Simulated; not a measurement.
Take the following structure.

```xyz
4
Lattice="3.5383 0.0000 0.0000 -1.7691 3.0642 0.0000 0.0000 0.0000 8.4268" Properties=species:S:1:pos:R:3 pbc="T T T"
Zn    0.0000    2.0428    0.2626
Zn    1.7691    1.0214    4.4760
Cl    0.0000    2.0428    2.8974
Cl    1.7691    1.0214    7.1108
```

**Characterise the structure given above.**

The material is ZnCl. Its lattice is primitive hexagonal, its space group P6_3mc (No. 186). Content of the cell: 2 Zn, 2 Cl (Z = 2). The Zn atoms are each bonded to four Cl at 2.58 to 2.63 Å. About every Cl there are four Zn at 2.58 to 2.63 Å. The bonds build a three-dimensional framework.

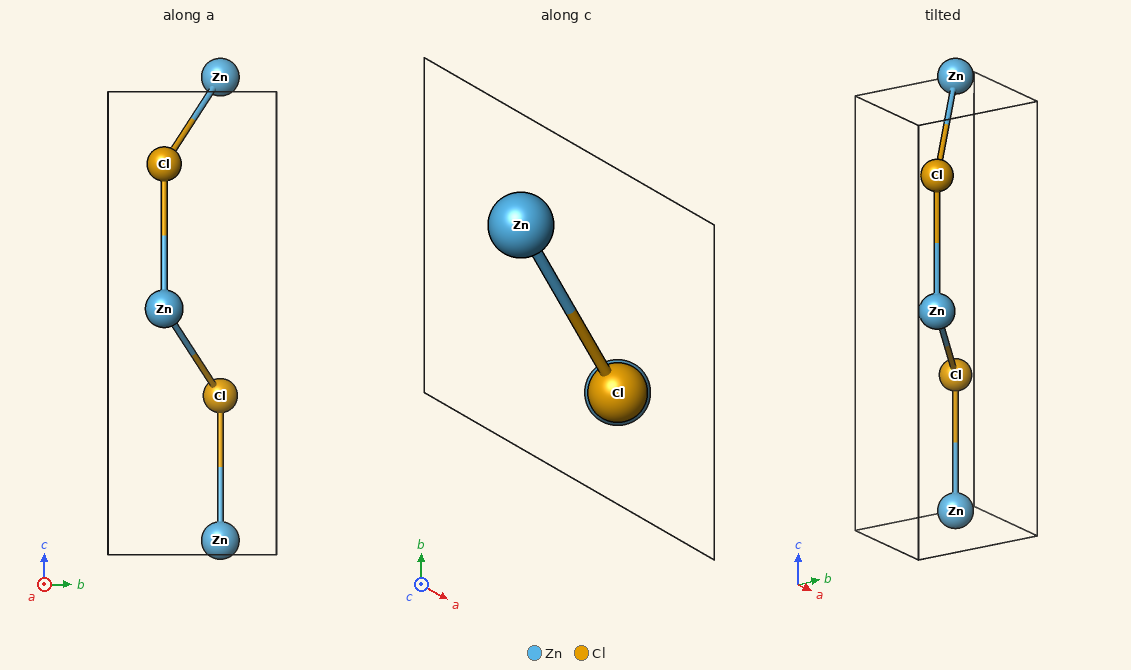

Drawn in the ball-and-stick manner and seen along the a axis, along the c axis and slightly off an axis. The conventional unit cell is drawn as a box. Colours: zinc blue, chlorine orange.

Origin of the cell: a structure listed in the Materials Project, with elements exchanged, so it need not be a known form of the compound. The geometry comes from a coarse first relaxation with the program, DFT r2SCAN, scalar-relativistic, plane waves, PAW.

Time and hardware: the r2SCAN cell relaxation behind this (4 atoms in its input) took 5.3 min on one thread of Intel Xeon at 2.5 GHz (Skylake/Cascade Lake), with a peak memory of 0.55 GiB. The host was shared, and the program was a development build.
